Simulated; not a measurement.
# MnCuO2: single-point calculation

System: MnCuO2 (P-1, 8 atoms in the cell).
Method: DFT PBE, scalar-relativistic, plane waves, PAW, spin-polarised.

The structure derives from a Materials Project entry. Figures and captions count atoms from 1; the log counts them from 0 in places.

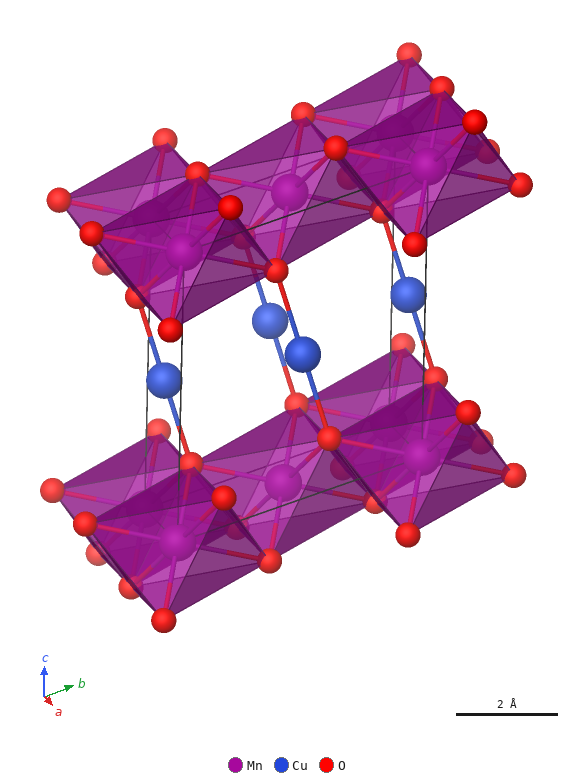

*The structure (polyhedral view of the cell of the calculation, seen slightly off an axis; polyhedra are completed across the faces of the cell).*

Input
```yaml
crystal:
  lattice:
    - [2.8596436364, -1.4490209494, 0.011183202]
    - [2.8429348696, 4.3143179956, 0.0228012066]
    - [1.4273199178, 1.4481626267, 5.7565845302]
  atoms:
    - { symbol: Mn, position: [0.0, 0.0, 0.0], spin: 3.42 }
    - { symbol: Cu, position: [0.5, 0.0, 0.5], spin: -0.05 }
    - { symbol: O, position: [0.4758635867, -0.1151721328, 0.8204148782] }
    - { symbol: O, position: [0.5241364133, 0.1151721328, 0.1795851218] }
    - { symbol: Mn, position: [0.5, 0.5, 0.0], spin: -3.42 }
    - { symbol: Cu, position: [1.0, 0.5, 0.5], spin: 0.05 }
    - { symbol: O, position: [0.9758635853, 0.3848278682, 0.8204148764] }
    - { symbol: O, position: [1.0241364147, 0.6151721318, 0.1795851236] }
basis:
  ecutwfc: 420
  ecutrho_ratio: 4
kpoints:
  mp_grid: { grid: [8, 6, 4] }
  band_path: { path: [VBM, CBM], npoints: 2 }
hamiltonian:
  xc: pbe
scf:
  occupations: { method: gaussian, width: 0.05 }
  lower_state_search: "off"
output:
  forces: true
  stress: true
  eigenvalues: true
  populations: true
magnetization:
  spin_polarized: true
checkpoint:
  read: start.run
  write: ck
  compress: false
  write_wavefunctions: false
  write_every: 100000
```

Hardware: 4 threads of Arm Neoverse V2, 24 GiB of memory available, shared host.

Command:
```bash
dft run input.yaml --threads 4 --pin off --max-ram 10240MiB --backend cpu --events-out ev --progress --plain --runs-dir out
```

The program's output
```
Engine: dft, aarch64-unknown-linux-gnu
Pseudopotentials: kind: paw
Pseudopotential: Mn, paw, valence charge 15, recommended cutoff 420 eV (normal), Mn.paw
Pseudopotential: Cu, paw, valence charge 19, recommended cutoff 420 eV (normal), Cu.paw
Pseudopotential: O, paw, valence charge 6, recommended cutoff 420 eV (normal), O.paw
Functional definition: PBE
  parameter kappa = 0.804
  parameter beta = 0.06672455060314922
  exchange = pbe_x(kappa = kappa, mu = beta*pi^2/3)
  correlation = pbe_c(beta = beta)
Crystal: 8 atoms, lattice volume = 94.571 Å³
Basis set: ecut = 420 eV, 1849 PW (Γ), exchange–correlation on 48×72×90 points (8 copies of the dense FFT grid, shifted against one another)
Bands: 60, of which v1, the nominal top of the filled ones, is band 46 counted from 1 (45 counted from 0)
Symmetry: 2 space group operations
Space group: P-1 (ITA 2), of the structure as read, at distance tolerance 4.6e-5 Å
Magnetic group: BNS 2.7 (UNI 7), of the structure as read, at distance tolerance 4.6e-5 Å
k-points: 100 of 192
Non-local potential: Mn, projectors of the file, l = 0: 3, l = 1: 2, l = 2: 3, l = 3: 1
Non-local potential: Cu, projectors of the file, l = 0: 3, l = 1: 2, l = 2: 3, l = 3: 1
Non-local potential: O, projectors of the file, l = 0: 2, l = 1: 2, l = 2: 1
PAW form: soft (Blöchl's): semilocal exchange-correlation on the pseudo side does not see the compensation charge
PAW one-centre angular grid: Mn, 590 points (default); XC on 64 Gauss nodes
PAW one-centre angular grid: Cu, 590 points (default); XC on 64 Gauss nodes
PAW one-centre angular grid: O, 110 points (default); XC on 64 Gauss nodes
Initial density: read from a saved state, or passed on in memory by an earlier SCF of this step, an earlier step, the calling program or the single point that the run made first
Starting moments: Σ|m| = 6.94 μB on 4 of 8 sites; this step starts from the density that it was given
Initial wavefunctions: pseudopotential atomic-orbital guess
Functional: x = pbe(κ = 0.804, μ = 0.2195149727645171), c = pbe(β = 0.06672455060314922)
the translation (0.5, 0.5, 0) carries every atom to within crystal.symmetry.tolerance of an atom of its element with the starting moment reversed, but both spin channels are solved: the run starts from a saved state that isn't shown to keep it, or this solve from the single point that its walk made first
iter 1 solved again at ethr=1.10e-7 eV; its pass at ethr=3.10e-3 eV (dr2=1.01e-4 eV) is discarded
SCF iter   1: F=—  HF=-23317.597003 eV  |F-HF|=—  |Δ(HF+E_count)|=         —  Δρ=2.41e-7 (↑2.40e-7 ↓2.41e-7)  dr2=1.43e-10  dr2_m=1.44e-12  M=0.000 μB ∫|m|=7.697 μB  β_m=0.30  ethr=1.10e-7  ⟨swp⟩=3.0  Hψ=73315  notcnv=0
eigensolver tolerance schedule: the retry pair's looser diagonalisation over-reported the residual by 706980.74 of it (diagonalisation noise at an unbounded share of the residual, at the tolerance the schedule requests for it); recorded, not acted on — ethr = c·dr2/N_el stays at c = 1.0e-1
preconditioner: auto → Resta (q_TF=auto, 2.716 Å⁻¹)  ε∞=9.0  [insulator: Δε(μ)=0.881 eV  Ē_g=10.484 eV  σ=0.050 eV  W_gap=1.00  n_scr=30 (ndim 8)  ℏωp=29.6 eV  f_vac=0.031  D(μ)=0.00/eV (n_scr^D=0)  ε∞_Penn≈9.0]
spin=Collinear: Resta preconditioning applied to the charge; magnetization (m = ρ↑ − ρ↓) channel mixes plain (no charge-response kernel on spin).
SCF iter   2: F=—  HF=-23317.596997 eV  |F-HF|=—  |Δ(HF+E_count)|=   5.80e-6  Δρ=2.19e-7 (↑2.19e-7 ↓2.19e-7)  dr2=9.96e-11  dr2_m=8.98e-13  M=0.000 μB ∫|m|=7.697 μB  β_m=0.23  ethr=1.00e-12  ⟨swp⟩=6.7  Hψ=42818  notcnv=0
SCF iter   3: F=-23317.596997 eV  HF=-23317.596997 eV  |F-HF|=1.46e-11  |Δ(HF+E_count)|=  1.46e-11  Δρ=1.20e-7 (↑1.20e-7 ↓1.19e-7)  dr2=2.92e-11  dr2_m=4.77e-13  M=0.000 μB ∫|m|=7.697 μB  ethr=1.00e-12  ⟨swp⟩=1.0  Hψ=24800  notcnv=0
SCF 1 converged in 3 iterations: F = -23317.596997 eV  dr2 = 2.92e-11
  greatest PAW one-centre occupation: 1.002 electrons in one spin orbital (limit 2), on the Mn atom at site 4 (counted from 0), in its partial waves of l = 1
NSCF: frozen V_eff on 112 k-points
the translation (0.5, 0.5, 0) carries every atom to within crystal.symmetry.tolerance of an atom of its element with the starting moment reversed, but both spin channels are solved: the SCF whose density it solves on was not solved under it
NSCF: frozen V_eff on 112 k-points
the translation (0.5, 0.5, 0) carries every atom to within crystal.symmetry.tolerance of an atom of its element with the starting moment reversed, but both spin channels are solved: the SCF whose density it solves on was not solved under it
NSCF: frozen V_eff on 112 k-points
the translation (0.5, 0.5, 0) carries every atom to within crystal.symmetry.tolerance of an atom of its element with the starting moment reversed, but both spin channels are solved: the SCF whose density it solves on was not solved under it
NSCF: frozen V_eff on 112 k-points
the translation (0.5, 0.5, 0) carries every atom to within crystal.symmetry.tolerance of an atom of its element with the starting moment reversed, but both spin channels are solved: the SCF whose density it solves on was not solved under it
NSCF: frozen V_eff on 112 k-points
the translation (0.5, 0.5, 0) carries every atom to within crystal.symmetry.tolerance of an atom of its element with the starting moment reversed, but both spin channels are solved: the SCF whose density it solves on was not solved under it
NSCF: frozen V_eff on 112 k-points
the translation (0.5, 0.5, 0) carries every atom to within crystal.symmetry.tolerance of an atom of its element with the starting moment reversed, but both spin channels are solved: the SCF whose density it solves on was not solved under it
NSCF: frozen V_eff on 53 k-points
the translation (0.5, 0.5, 0) carries every atom to within crystal.symmetry.tolerance of an atom of its element with the starting moment reversed, but both spin channels are solved: the SCF whose density it solves on was not solved under it
NSCF: frozen V_eff on 28 k-points
the translation (0.5, 0.5, 0) carries every atom to within crystal.symmetry.tolerance of an atom of its element with the starting moment reversed, but both spin channels are solved: the SCF whose density it solves on was not solved under it
NSCF: frozen V_eff on 69 k-points
the translation (0.5, 0.5, 0) carries every atom to within crystal.symmetry.tolerance of an atom of its element with the starting moment reversed, but both spin channels are solved: the SCF whose density it solves on was not solved under it
NSCF: frozen V_eff on 31 k-points
the translation (0.5, 0.5, 0) carries every atom to within crystal.symmetry.tolerance of an atom of its element with the starting moment reversed, but both spin channels are solved: the SCF whose density it solves on was not solved under it
NSCF: frozen V_eff on 28 k-points
the translation (0.5, 0.5, 0) carries every atom to within crystal.symmetry.tolerance of an atom of its element with the starting moment reversed, but both spin channels are solved: the SCF whose density it solves on was not solved under it
NSCF: frozen V_eff on 14 k-points
the translation (0.5, 0.5, 0) carries every atom to within crystal.symmetry.tolerance of an atom of its element with the starting moment reversed, but both spin channels are solved: the SCF whose density it solves on was not solved under it
NSCF: frozen V_eff on 20 k-points
the translation (0.5, 0.5, 0) carries every atom to within crystal.symmetry.tolerance of an atom of its element with the starting moment reversed, but both spin channels are solved: the SCF whose density it solves on was not solved under it
NSCF: frozen V_eff on 28 k-points
the translation (0.5, 0.5, 0) carries every atom to within crystal.symmetry.tolerance of an atom of its element with the starting moment reversed, but both spin channels are solved: the SCF whose density it solves on was not solved under it
NSCF: frozen V_eff on 12 k-points
the translation (0.5, 0.5, 0) carries every atom to within crystal.symmetry.tolerance of an atom of its element with the starting moment reversed, but both spin channels are solved: the SCF whose density it solves on was not solved under it
NSCF: frozen V_eff on 6 k-points
the translation (0.5, 0.5, 0) carries every atom to within crystal.symmetry.tolerance of an atom of its element with the starting moment reversed, but both spin channels are solved: the SCF whose density it solves on was not solved under it
NSCF: frozen V_eff on 3 k-points
the translation (0.5, 0.5, 0) carries every atom to within crystal.symmetry.tolerance of an atom of its element with the starting moment reversed, but both spin channels are solved: the SCF whose density it solves on was not solved under it
SCF converged after 3 iterations
Magnetization: 0.0000 μB (46.0000 up, 46.0000 down)
Absolute magnetization: 7.7355 μB (∫|ρ↑−ρ↓|, with the PAW one-centre terms)
Spin contamination: 3.9090 ħ² per cell (⟨S²⟩ above its minimum at these occupations)
Per-site moments (μB) at R_I (Å): [(3.112855039322997, 0.7936571744021167), (-0.0036015880824812945, 0.7600752881544175), (0.035671059703930065, 0.7600752881544177), (0.03567105970393013, 0.7600752881544175), (-3.112855032062954, 0.7936571715910203), (0.0036015847029788692, 0.7600752838363526), (-0.03567105708223915, 0.7600752838363528), (-0.03567105708223914, 0.7600752838363526)]
Free energy (F): -23317.596997 eV
Harris-Foulkes:  -23317.596997 eV  (|F-HF|=1.46e-11)
Internal energy: -23317.596997 eV  (E = F + TS)
E sigma→0 (E₀):  -23317.596997 eV
Fermi energy:    10.818535 eV
--- Per-component energies (eV) ---
  E_band       = -1541.015637
  E_kinetic    = 1893.567821
  E_local      = -15462.637851  (includes V_loc(G=0)·N_el)
  E_nonlocal   = 1472.284027
  E_hartree    = 6549.419516
  E_xc         = -693.789513
  E_vxc        = -888.246418  (∫ρ·V_xc dr)
  E_paw        = -6566.024335  (= ΣΔE_a)
  E_vpaw       = -1654.831769  (= ΣTr[D̂ρ^β])
  E_aug_tail   = 0.010271  (compensation charges beyond the density's cutoff)
  E_ewald      = -10510.426933
  E_smearing   = -0.000000  (= −TS)
  E_closure    = -0.000000  (closes the sum)
  Σ components = -23317.596997   (vs F -23317.596997, Δ=0.00e0)
--- Forces (eV/Å), atoms counted from 1 ---
  atom   1  Mn     0.00000000     0.00000000     0.00000000
  atom   2  Cu     0.00000000     0.00000000     0.00000000
  atom   3  O     -0.00026606     0.00114126    -0.00215922
  atom   4  O      0.00026606    -0.00114126     0.00215922
  atom   5  Mn     0.00000000     0.00000000     0.00000000
  atom   6  Cu     0.00000000     0.00000000     0.00000000
  atom   7  O     -0.00026607     0.00114122    -0.00215910
  atom   8  O      0.00026607    -0.00114122     0.00215910
  max |Σ_I F_I| component: 0.00e0 eV/Å
--- Stress (GPa, compression-positive) ---
       -0.013948       0.008299      -0.013266
        0.008299      -0.006119      -0.005997
       -0.013266      -0.005996      -0.026741
  P = ⅓ Tr σ = -0.0156 GPa (-0.156 kbar)
--- Band table (eV; the first three rows and the last of 200) ---
  k-point 0 ↑: bands = ["-101.4203", "-101.4148", "-71.2198", "-67.2498", "-58.9937", "-58.9820", "-58.7522", "-58.7394", "-58.6882", "-58.6864", "-40.0326", "-40.0118", "-39.7893", "-36.3962", "-36.3157", "-35.4745", "-9.4173", "-8.3502", "-8.1884", "-8.0792", "2.6285", "3.4290", "4.3208", "4.8707", "4.8940", "5.0075", "5.4927", "5.9533", "6.6307", "6.7773", "6.8589", "7.6653", "7.7487", "7.7644", "8.0416", "8.1756", "8.3196", "8.3827", "8.5119", "8.6971", "8.7247", "8.8923", "9.0303", "9.1271", "9.7694", "10.3649", "11.7165", "11.8977", "12.0074", "12.5133", "12.6511", "13.3715", "13.6621", "13.9211", "16.6675", "17.2545", "18.5392", "18.7961", "21.4071", "21.9238"]
  k-point 1 ↑: bands = ["-101.4203", "-101.4148", "-71.2198", "-67.2498", "-58.9937", "-58.9820", "-58.7522", "-58.7394", "-58.6882", "-58.6864", "-40.0326", "-40.0118", "-39.7893", "-36.3963", "-36.3157", "-35.4745", "-9.3512", "-8.3452", "-8.2081", "-8.1602", "3.0203", "3.5193", "4.2066", "4.8327", "4.9693", "5.1844", "5.5357", "5.7753", "5.8391", "6.4851", "6.9054", "7.3104", "7.3341", "7.9020", "8.1290", "8.3197", "8.3877", "8.5068", "8.7033", "8.8724", "8.9660", "9.0373", "9.1344", "9.2359", "9.8698", "10.2557", "11.7246", "11.9234", "12.0853", "12.4693", "12.7847", "13.3975", "13.6940", "13.8979", "16.2715", "16.6657", "18.4792", "19.6383", "21.3932", "21.8053"]
  k-point 2 ↑: bands = ["-101.4203", "-101.4148", "-71.2198", "-67.2498", "-58.9937", "-58.9820", "-58.7522", "-58.7394", "-58.6882", "-58.6864", "-40.0326", "-40.0118", "-39.7893", "-36.3963", "-36.3157", "-35.4745", "-9.2730", "-8.3508", "-8.2777", "-8.1921", "3.6276", "3.6929", "4.0914", "4.8713", "4.8744", "5.0468", "5.2365", "5.5505", "5.7472", "6.2275", "6.9230", "7.0510", "7.0728", "7.9995", "8.1593", "8.3271", "8.4819", "8.5978", "8.7000", "8.9517", "9.0333", "9.1714", "9.4395", "9.5282", "10.0013", "10.0343", "11.6035", "11.8907", "12.1259", "12.4038", "12.9992", "13.6862", "13.7953", "13.9450", "15.5391", "16.2177", "18.5497", "20.7027", "21.1572", "21.4927"]
  k-point 99 ↓: bands = ["-101.4201", "-101.4147", "-71.2182", "-67.2479", "-58.9935", "-58.9819", "-58.7525", "-58.7401", "-58.6912", "-58.6876", "-40.0343", "-40.0158", "-39.8048", "-36.3939", "-36.3284", "-35.4907", "-8.7160", "-8.3563", "-8.2065", "-8.1392", "2.9812", "3.4237", "4.3562", "4.5218", "4.8492", "4.8618", "5.0420", "5.4963", "5.9672", "6.5642", "6.8211", "7.0767", "7.5961", "7.8158", "8.0419", "8.2022", "8.3850", "8.6206", "8.7147", "8.8629", "9.0123", "9.0245", "9.2048", "9.6309", "9.9034", "10.1896", "11.9764", "12.0887", "12.2543", "12.3398", "13.0839", "13.1223", "13.6252", "13.9046", "16.1428", "17.2243", "18.7942", "19.5251", "21.2176", "21.5705"]
--- Löwdin populations: 8 sites ---
  site symbol       q [e]    m [muB]
     0     Mn     13.7087     3.6029
     1     Cu     18.4080     0.0021
     2      O      6.8512     0.0469
     3      O      6.8512     0.0469
     4     Mn     13.7087    -3.6029
     5     Cu     18.4080    -0.0021
     6      O      6.8512    -0.0469
     7      O      6.8512    -0.0469
  spilling = 0.003934 (of n_electrons = 92.000000)
```

File populations.tsv
```
# site	symbol	l	j	q_up	q_dn
# orbitals = lowdin
# n_electrons = 92.000000
# spilling = 0.003934
0	Mn	0_3S	-	0.999499	0.999568
0	Mn	0_4S	-	0.234865	0.198897
0	Mn	1_3P	-	2.998335	2.998363
0	Mn	2_3D	-	4.423118	0.856046
1	Cu	0_3S	-	0.998975	0.998968
1	Cu	0_4S	-	0.388366	0.381833
1	Cu	1_3P	-	2.999377	2.999341
1	Cu	2_3D	-	4.818346	4.822814
2	O	0_2S	-	0.907146	0.897174
2	O	1_2P	-	2.541864	2.504975
3	O	0_2S	-	0.907146	0.897174
3	O	1_2P	-	2.541864	2.504975
4	Mn	0_3S	-	0.999568	0.999499
4	Mn	0_4S	-	0.198897	0.234865
4	Mn	1_3P	-	2.998363	2.998335
4	Mn	2_3D	-	0.856046	4.423118
5	Cu	0_3S	-	0.998968	0.998975
5	Cu	0_4S	-	0.381833	0.388366
5	Cu	1_3P	-	2.999341	2.999377
5	Cu	2_3D	-	4.822814	4.818346
6	O	0_2S	-	0.897174	0.907146
6	O	1_2P	-	2.504975	2.541864
7	O	0_2S	-	0.897174	0.907146
7	O	1_2P	-	2.504975	2.541864
```

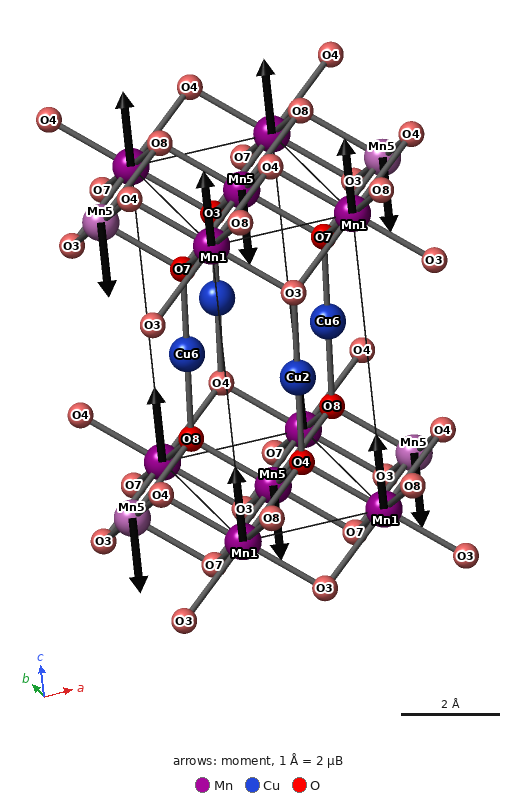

*Magnetic moments of the sites as black arrows (ball-and-stick view of the cell of the calculation, seen slightly off an axis; neighbours outside the cell are drawn fainter; atoms are numbered from 1 in the order of the input); small moments hardly show. The run is collinear, so the axis drawn is arbitrary.*

Site moments: Mn1 (3.11 μB); Mn5 (−3.11 μB). They are counted near the atoms and needn't add up to the moment of the cell.

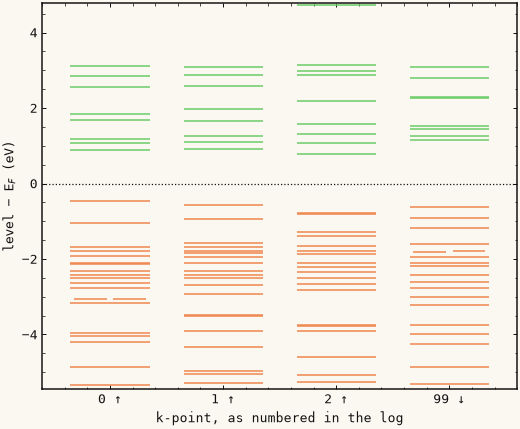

*Kohn–Sham levels near the Fermi level (dotted) at the few k-points that the log prints; levels within 0.02 eV of each other stand side by side.*

Among these points the highest filled and lowest empty levels are 1.24 eV apart; the gap on the full mesh, 0.88 eV, has an edge at a point that isn't printed.

Results in brief

- outcome: converged
- space group (tolerance 0.01 Å): P-1 (2)
- electrons treated: 92
- free energy: −23317.5970 eV
- Fermi energy: 10.819 eV
- gap on the k-point mesh: 0.88 eV
- gap on the band path: 0.84 eV
- net moment of the cell: 0.00 μB
- integrated absolute moment: 7.74 μB
- pressure: −0.02 GPa
- largest force (length of the vector): 0.002 eV/Å
- wall time: 78 s (CPU time 5.1 min)
- peak memory: 1.2 GiB

Notes

Warnings of the run: the state was not tested for a lower one. Semilocal DFT without U tends to delocalise the d electrons of such compounds and to underestimate the gap.
